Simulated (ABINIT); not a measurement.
**ZrSe2 (P-3m1): a self-consistent loop beyond G0W0, cycle by cycle**

Aim: iterate the self-energy on ZrSe2 (P-3m1) and follow the gap from cycle to cycle.

Program: ABINIT 10.8.3. Level of theory: PBE and many-body steps on it, plane waves. Results are calculated unless marked as measured.

**Experimental background.**

- Gap 1.2 eV: fundamental indirect gap, quoted from earlier experiment; bulk crystal (quoted in “Stress-Tuned Optical Transitions in Layered 1T-MX2 (M= Hf, Zr, Sn; X= S, Se) Crystals”, 2022, arxiv:2210.12074).

## (1) The structure

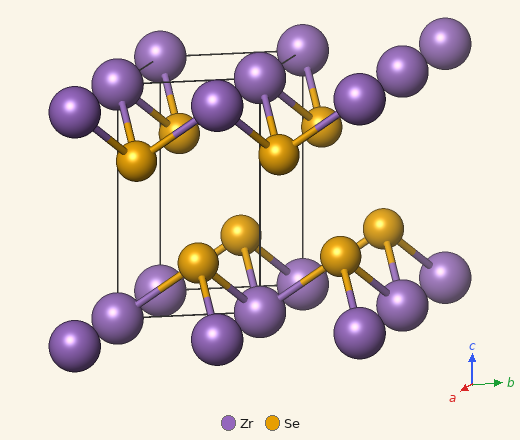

The starting structure, seen slightly off an axis (zirconium purple, selenium orange). 2×2×1 cells are drawn. Bonds to atoms that aren't drawn are left out. Some periodic images of atoms are drawn too.

 The runs that relaxed it are not among those shown.

## (2) Empty states on the mesh, 3×3×2 mesh, 166 bands

This step: ABINIT 10.8.3; DFT, PBE, plane waves, norm-conserving pseudopotentials.

The sums over transitions need many empty states on a uniform mesh; this step solves for them.

run.abi

```
acell 3*1.0 Angstrom
rprim 
  3.765999999623 0.000000000087 0.000000000000
  -1.882999999887 3.261451670282 0.000000000000
  0.000000000000 0.000000000000 6.150000000000
ntypat 2
znucl 40 34
natom 3
typat 1 2 2
xred 
  -0.000000000000 -0.000000000000 0.000000000000
  0.666666666667 0.333333333333 0.741954167627
  0.333333333333 0.666666666667 0.258045832373
pp_dirpath "pseudos"
pseudos "Zr.upf, Se.upf"
ecut 48
ngkpt 3 3 2
nshiftk 1
shiftk 0 0 0
kptopt 1
chksymbreak 0
iscf -2
irdden 1
istwfk *1
nband 166
nbdbuf 14
tolwfr 1e-09
nstep 60
prtvol 0
indata_prefix "in"
outdata_prefix "out"
tmpdata_prefix "tmp"
```

Command:

```bash
> OMP_NUM_THREADS=1 mpirun -n 4 abinit run.abi > log
```

Numbers of over 12 decimals in the logs are rounded to 6 here.

Output:

```text
.Version 10.8.3 of ABINIT. v10.8.2 released Aug 2026.

 Symmetries : space group P-3 m 1 (#164); Bravais hP (primitive hexag.)
[... echo of the input left out ...]
== DATASET  1 ==================================================================
-   mpi_nproc: 4, omp_nthreads: 1 (-1 if OMP is not activated)

--- !DatasetInfo
iteration_state: {dtset: 1, }
dimensions: {natom: 3, nkpt: 6, mband: 166, nsppol: 1, nspinor: 1, nspden: 1, mpw: 8104, }
cutoff_energies: {ecut:  48.0, pawecutdg:  -1.0, }
[...]
2.65381    2.67170    2.73184    2.77354    2.77354    2.79454    2.79543    2.85045
   2.85045    2.87052    2.87052    2.91106    2.91512    2.91512    2.93444    2.93444
   2.95220    2.95220    3.02661    3.03509    3.06715    3.16307
 prteigrs : prtvol=0 or 1, do not print more k-points.

== END DATASET(S) ==============================================================
================================================================================

 -outvars: echo values of variables after computation  --------
            nband         166
             nkpt           6
          spgroup         164
 [... the other variables as echoed above ...]

 Calculation completed.
```

Run time: 1.7 min. Hardware: 4 MPI ranks of Arm Neoverse V1, shared host; peak memory 0.47 GiB.

Numbers from this step:

```
gap                                                           : 0.4748 eV
k of the valence top                                          : 0, 0, 0
k of the conduction bottom                                    : 0.3333, 0, 0.5
least direct gap                                              : 1.023 eV
k points computed                                             : 6
lowest point of the top converged band, above the valence top : 70.7295 eV
```

On this mesh the gap is 0.475 eV.

The density comes from a self-consistent run that is not shown.

## (3) Screening, 3×3×2 mesh, 152 bands, screening to 136.1 eV

The RPA dielectric matrix is built and inverted for each q.

This step: RPA screening on PBE, plane waves, norm-conserving pseudopotentials.

Edit run.abi of step 2 so:

```diff
@@ -21,10 +21,11 @@
 chksymbreak 0
-iscf -2
-irdden 1
 istwfk *1
-nband 166
-nbdbuf 14
-tolwfr 1e-09
-nstep 60
-prtvol 0
+occopt 1
+irdwfk 1
+optdriver 3
+nband 152
+ecuteps 5
+inclvkb 2
+awtr 1
+symchi 1
 indata_prefix "in"
```

Output:

```text
.Version 10.8.3 of ABINIT. v10.8.2 released Aug 2026.

 Symmetries : space group P-3 m 1 (#164); Bravais hP (primitive hexag.)
[... echo of the input left out ...]
== DATASET  1 ==================================================================
-   mpi_nproc: 4, omp_nthreads: 1 (-1 if OMP is not activated)

--- !DatasetInfo
iteration_state: {dtset: 1, }
dimensions: {natom: 3, nkpt: 6, mband: 152, nsppol: 1, nspinor: 1, nspden: 1, mpw: 8104, }
cutoff_energies: {ecut:  48.0, pawecutdg:  -1.0, }
electrons: {nelect:   6.00000000E+01, charge:   0.00000000E+00, occopt:   1.00000000E+00, tsmear:   1.00000000E-02, }

 SCREENING: Calculation of the susceptibility and dielectric matrices

 Based on a program developped by R.W. Godby, V. Olevano, G. Onida, and L. Reining.
 Incorporated in ABINIT by V. Olevano, G.-M. Rignanese, and M. Torrent.
.Using double precision arithmetic ; gwpc =  8

[... cell and pseudopotentials left out ...]
--------------------------------------------------------------------------------

 ==== K-mesh for the wavefunctions ====
 Number of points in the irreducible wedge :     6
[... list of points left out ...]
 Together with 12 symmetry operations and time-reversal symmetry
 yields    18 points in the full Brillouin Zone.

 ==== Q-mesh for the screening function ====
 Number of points in the irreducible wedge :     6
[... list of points left out ...]
 Together with 12 symmetry operations and time-reversal symmetry
 yields    18 points in the full Brillouin Zone.

 setmesh: FFT mesh size selected  =    25x   25x   48
          total number of points  =        30000

 vcoul_init : cutoff-mode = AUXILIARY_FUNCTION
 q-points for optical limit:   1
     1)      0.000010    0.000020    0.000030

- screening: taking advantage of time-reversal symmetry
- Maximum band index for partially occupied states nbvw = 30
- Remaining bands to be divided among processors   nbcw = 122
- Number of bands treated by each node ~30

 Number of electrons calculated from density =   60.0000; Expected =   60.0000
 average of density, n =  0.117703
 r_s =    1.2658
 omega_plasma =   33.0940 [eV]

 calculating chi0 at frequencies [eV] :
  1    0.000000E+00    0.000000E+00
  2    0.000000E+00    3.309404E+01

--------------------------------------------------------------------------------
  q-point number  1        q = ( 0.000000, 0.000000, 0.000000) [r.l.u.]
--------------------------------------------------------------------------------
[... chi0 elements left out ...]
 For q-point:  0.000010 0.000020 0.000030
  dielectric constant =  33.2354
  dielectric constant without local fields =  38.3892

  Average fulfillment of the sum rule on Im[epsilon] for q-point    1 :     42.86  [%]
[... wings left out ...]
  q-point number  2        q = ( 0.333333, 0.000000, 0.000000) [r.l.u.]
--------------------------------------------------------------------------------
[... chi0 elements left out ...]
  Average fulfillment of the sum rule on Im[epsilon] for q-point    2 :     44.97  [%]

 [... 4 further q-points ...]
```

The job ended after 60 s (4 MPI ranks; peak memory 1.2 GiB).

Numbers from this step:

| Item | Value |
| --- | --- |
| ε∞ with local fields, on this mesh, along the program's q direction | 33.24 |
| the same without local fields | 38.39 |
| plasma frequency | 33.09 eV |
| plane waves in the screening matrix | 287 |

Local fields lower ε∞ by 13 %. On a Γ-centred mesh this coarse the value itself is usually too large, while a short band sum pulls it down.

## (4) G0W0

The self-energy is evaluated for the states that the input lists, and the levels follow from it, in one-shot runs by the linearised quasiparticle equation.

This step: G0W0 on PBE, plane waves, norm-conserving pseudopotentials.

Edit run.abi of step 3 so:

```diff
@@ -24,8 +24,17 @@
 irdwfk 1
-optdriver 3
+optdriver 4
 nband 152
+gwcalctyp 0
+ecutsigx 48
+symsigma 1
+nkptgw 2
+kptgw 
+  0.0000000000 0.0000000000 0.0000000000
+  0.3333333333 0.0000000000 0.5000000000
+bdgw 
+  28 32
+  29 32
 ecuteps 5
-inclvkb 2
-awtr 1
-symchi 1
+irdscr 1
+ppmodel 1
 indata_prefix "in"
```

Output:

```text
.Version 10.8.3 of ABINIT. v10.8.2 released Aug 2026.

 Symmetries : space group P-3 m 1 (#164); Bravais hP (primitive hexag.)
[... echo of the input left out ...]
== DATASET  1 ==================================================================
-   mpi_nproc: 4, omp_nthreads: 1 (-1 if OMP is not activated)

--- !DatasetInfo
iteration_state: {dtset: 1, }
dimensions: {natom: 3, nkpt: 6, mband: 152, nsppol: 1, nspinor: 1, nspden: 1, mpw: 8104, }
cutoff_energies: {ecut:  48.0, pawecutdg:  -1.0, }
electrons: {nelect:   6.00000000E+01, charge:   0.00000000E+00, occopt:   1.00000000E+00, tsmear:   1.00000000E-02, }

 SIGMA: Calculation of the GW corrections

 Based on a program developped by R.W. Godby, V. Olevano, G. Onida, and L. Reining.
 Incorporated in ABINIT by V. Olevano, G.-M. Rignanese, and M. Torrent.
.Using double precision arithmetic ; gwpc =  8

[... cell and pseudopotentials left out ...]
--------------------------------------------------------------------------------

 ==== K-mesh for the wavefunctions ====
 Number of points in the irreducible wedge :     6
[... list of points left out ...]
 Together with 12 symmetry operations and time-reversal symmetry
 yields    18 points in the full Brillouin Zone.

 ==== Q-mesh for screening function ====
 Number of points in the irreducible wedge :     6
[... list of points left out ...]
 Together with 12 symmetry operations and time-reversal symmetry
 yields    18 points in the full Brillouin Zone.

 vcoul_init : cutoff-mode = AUXILIARY_FUNCTION
 q-points for optical limit:   1
     1)      0.000010    0.000020    0.000030
 setmesh: FFT mesh size selected  =    40x   40x   75
          total number of points  =       120000

 Number of electrons calculated from density =   60.0000; Expected =   60.0000
 average of density, n =  0.117703
 r_s =    1.2658
 omega_plasma =   33.0940 [eV]

 === KS Band Gaps ===
  >>>> For spin  1
   Minimum direct gap =   1.0233 [eV], located at k-point      :   0.0000  0.0000  0.0000
   Fundamental gap    =   0.4749 [eV], Top of valence bands at :   0.0000  0.0000  0.0000
                                       Bottom of conduction at :   0.3333  0.0000  0.5000
 SIGMA fundamental parameters:
 PLASMON POLE MODEL  1
 number of plane-waves for SigmaX                 8101
 number of plane-waves for SigmaC and W            287
 number of plane-waves for wavefunctions          8101
 number of bands                                   152
 number of independent spin polarizations            1
 number of spinorial components                      1
 number of k-points in IBZ                           6
 number of q-points in IBZ                           6
 number of symmetry operations                      12
 number of k-points in BZ                           18
 number of q-points in BZ                           18
 number of frequencies for dSigma/dE                 9
 frequency step for dSigma/dE [eV]                0.25
 number of omega for Sigma on real axis              0
 max omega for Sigma on real axis  [eV]           0.00
 zcut for avoiding poles [eV]                     0.10

 EPSILON^-1 parameters (SCR file):
 dimension of the eps^-1 matrix on file            287
 dimension of the eps^-1 matrix used               287
 number of plane-waves for wavefunctions          8101
 number of bands                                   152
 number of q-points in IBZ                           6
 number of frequencies                               2
 number of real frequencies                          1
 number of imag frequencies                          1

 matrix elements of self-energy operator (all in [eV])

 Perturbative Calculation

--- !SelfEnergy_ee
iteration_state: {dtset: 1, }
kpoint     : [   0.000,    0.000,    0.000, ]
spin       : 1
KS_gap     :    1.023
QP_gap     :    1.751
Delta_QP_KS:    0.728
data: !SigmaeeData |
     Band     E0 <VxcDFT>   SigX SigC(E0)      Z dSigC/dE  Sig(E)    E-E0       E
       28   6.240 -14.863 -16.832   1.773   0.792  -0.263 -15.019  -0.155   6.084
       29   6.240 -14.863 -16.832   1.773   0.792  -0.263 -15.019  -0.155   6.084
       30   6.273 -14.739 -16.460   1.588   0.792  -0.262 -14.844  -0.105   6.167
       31   7.296 -13.994  -8.255  -4.947   0.786  -0.272 -13.371   0.622   7.918
       32   7.296 -13.994  -8.255  -4.947   0.786  -0.272 -13.371   0.622   7.918

--- !SelfEnergy_ee
iteration_state: {dtset: 1, }
kpoint     : [   0.333,    0.000,    0.500, ]
spin       : 1
KS_gap     :    1.573
QP_gap     :    2.248
Delta_QP_KS:    0.675
data: !SigmaeeData |
     Band     E0 <VxcDFT>   SigX SigC(E0)      Z dSigC/dE  Sig(E)    E-E0       E
       29   5.056 -13.810 -15.995   1.889   0.789  -0.267 -14.044  -0.234   4.823
       30   5.174 -14.126 -16.237   1.821   0.789  -0.267 -14.355  -0.229   4.945
       31   6.748 -13.119  -8.209  -4.347   0.792  -0.263 -12.673   0.445   7.193
       32   8.670 -14.961  -8.756  -5.302   0.778  -0.285 -14.258   0.703   9.372

== END DATASET(S) ==============================================================
================================================================================

 -outvars: echo values of variables after computation  --------
           etotal      0.0000000000E+00
            nband         152
             nkpt           6
          spgroup         164
 [... the other variables as echoed above ...]

 Calculation completed.
```

Run time: 17 s. Hardware: 4 MPI ranks; peak memory 1.1 GiB; 68 s of CPU time.

Numbers from this step:

- G0W0 gap on the points computed: 1.026 eV
- starting gap on the mesh: 0.4748 eV
- k of the valence top: 0, 0, 0
- k of the conduction bottom: 0.3333, 0, 0.5
- Z at the valence top: 0.792
- Z at the conduction bottom: 0.792
- least direct G0W0 gap on the computed points: 1.751 eV

The gap on the mesh goes from 0.47 eV to 1.03 eV, a correction of +0.55 eV.

## (5) QSGW, cycle 1

This step: QSGW on PBE, plane waves, norm-conserving pseudopotentials.

Edit run.abi of step 4 so:

```diff
@@ -26,12 +26,20 @@
 nband 152
-gwcalctyp 0
+gwcalctyp 28
 ecutsigx 48
-symsigma 1
-nkptgw 2
+symsigma 0
+nkptgw 6
 kptgw 
   0.0000000000 0.0000000000 0.0000000000
+  0.3333333333 0.0000000000 0.0000000000
+  0.3333333333 0.3333333333 0.0000000000
+  0.0000000000 0.0000000000 0.5000000000
   0.3333333333 0.0000000000 0.5000000000
+  0.3333333333 0.3333333333 0.5000000000
 bdgw 
-  28 32
-  29 32
+  25 47
+  25 47
+  25 47
+  25 47
+  25 47
+  25 47
 ecuteps 5
@@ -39,2 +47,3 @@
 ppmodel 1
+rhoqpmix 0.3
 indata_prefix "in"
```

Output:

```text
.Version 10.8.3 of ABINIT. v10.8.2 released Aug 2026.

 Symmetries : space group P-3 m 1 (#164); Bravais hP (primitive hexag.)
[... echo of the input left out ...]
== DATASET  1 ==================================================================
-   mpi_nproc: 4, omp_nthreads: 1 (-1 if OMP is not activated)

--- !DatasetInfo
iteration_state: {dtset: 1, }
dimensions: {natom: 3, nkpt: 6, mband: 152, nsppol: 1, nspinor: 1, nspden: 1, mpw: 8104, }
cutoff_energies: {ecut:  48.0, pawecutdg:  -1.0, }
electrons: {nelect:   6.00000000E+01, charge:   0.00000000E+00, occopt:   1.00000000E+00, tsmear:   1.00000000E-02, }

 SIGMA: Calculation of the GW corrections

 Based on a program developped by R.W. Godby, V. Olevano, G. Onida, and L. Reining.
 Incorporated in ABINIT by V. Olevano, G.-M. Rignanese, and M. Torrent.
.Using double precision arithmetic ; gwpc =  8

[... cell and pseudopotentials left out ...]
--------------------------------------------------------------------------------

 ==== K-mesh for the wavefunctions ====
 Number of points in the irreducible wedge :     6
[... list of points left out ...]
 Together with 12 symmetry operations and time-reversal symmetry
 yields    18 points in the full Brillouin Zone.

 ==== Q-mesh for screening function ====
 Number of points in the irreducible wedge :     6
[... list of points left out ...]
 Together with 12 symmetry operations and time-reversal symmetry
 yields    18 points in the full Brillouin Zone.

 vcoul_init : cutoff-mode = AUXILIARY_FUNCTION
 q-points for optical limit:   1
     1)      0.000010    0.000020    0.000030
 setmesh: FFT mesh size selected  =    40x   40x   75
          total number of points  =       120000

 Number of electrons calculated from density =   60.0000; Expected =   60.0000
[...]
KS_gap     :    1.573
QP_gap     :    2.426
Delta_QP_KS:    0.853
data: !SigmaeeData |
     Band     E_DFT   <VxcDFT>   E(N-1)  <Hhartree>   SigX  SigC[E(N-1)]    Z     dSigC/dE  Sig[E(N)]  DeltaE  E(N)_pert E(N)_diago
[...]
--- !SelfEnergy_ee
iteration_state: {dtset: 1, }
kpoint     : [   0.333,    0.333,    0.500, ]
spin       : 1
KS_gap     :    3.906
QP_gap     :    4.924
Delta_QP_KS:    1.018
data: !SigmaeeData |
     Band     E_DFT   <VxcDFT>   E(N-1)  <Hhartree>   SigX  SigC[E(N-1)]    Z     dSigC/dE  Sig[E(N)]  DeltaE  E(N)_pert E(N)_diago
[...]
46    23.293   -11.053    23.293    34.346    -4.348    -6.673     1.000     0.000   -11.021     0.032    23.325    23.343
       47    23.293   -11.053    23.293    34.346    -4.348    -6.672     1.000     0.000   -11.020     0.033    23.326    23.356

 New Fermi energy :        2.468042E-01 Ha ,    6.715886E+00 eV

 === QP Band Gaps ===
  >>>> For spin  1
   Minimum direct gap =   1.9436 [eV], located at k-point      :   0.0000  0.0000  0.0000
   Fundamental gap    =   1.1551 [eV], Top of valence bands at :   0.0000  0.0000  0.0000
                                       Bottom of conduction at :   0.3333  0.0000  0.5000

 writing QP data on file : out_QPS

 Convergence of QP corrections
 >>>>> For spin  1 <<<<<
.  kptgw no:  1; Maximum DeltaE = (   0.000   0.000) for band index: 10
.  kptgw no:  2; Maximum DeltaE = (   0.871  -0.000) for band index: 11
.  kptgw no:  3; Maximum DeltaE = (   0.933  -0.000) for band index: 11
.  kptgw no:  4; Maximum DeltaE = (   0.863   0.000) for band index: 10
.  kptgw no:  5; Maximum DeltaE = (   0.731   0.000) for band index: 10
.  kptgw no:  6; Maximum DeltaE = (   0.917  -0.000) for band index: 11

== END DATASET(S) ==============================================================
================================================================================

 -outvars: echo values of variables after computation  --------
           etotal      0.0000000000E+00
            nband         152
             nkpt           6
          spgroup         164
 [... the other variables as echoed above ...]

 Calculation completed.
```

Wall time 3.2 min (4 MPI ranks); peak memory 2.5 GiB.

Numbers from this step:

```yaml
quasiparticle_gap_on_the_mesh: 1.155 eV
gap_of_the_density_functional_on_the_mesh: 0.4748 eV
k_of_the_valence_top: 0, 0, 0
k_of_the_conduction_bottom: 0.3333, 0, 0.5
z_at_the_valence_top: 1
z_at_the_conduction_bottom: 1
least_direct_quasiparticle_gap_on_the_computed_points: 1.944 eV
```

Against G0W0 in ABINIT (3×3×2 mesh, 152 bands, screening to 136.1 eV, Godby-Needs plasmon pole), the gap moves by +0.129 eV.

(Continued in part 2 of 3.)

[Paths, hosts, dates, memory and timing lines, banners, echoed tables and standing remarks are left out of the program output.]

[Logs are printed without paths, hosts, clocks, repeated set-up lines and the standing remarks that a program may print on its own settings, such as how far it seeks lower states.]

[Runs of the session that timed out or met a known fault of the program may be left out.]

[Hosts, paths, dates, database ids (printed as entryN), source tags and the programs' standing remarks are cut or masked in the printed files.]

[G0W0 gaps are taken among the corrected bands and points alone; a level outside them can change the order at an edge.]

[Where the unnamed code stands beside ABINIT at settings called matched, ABINIT's density can come from a denser mesh and the files from another edition; pairs whose starting gaps differed by over 0.03 eV were left out, so agreement reads better than it is.]
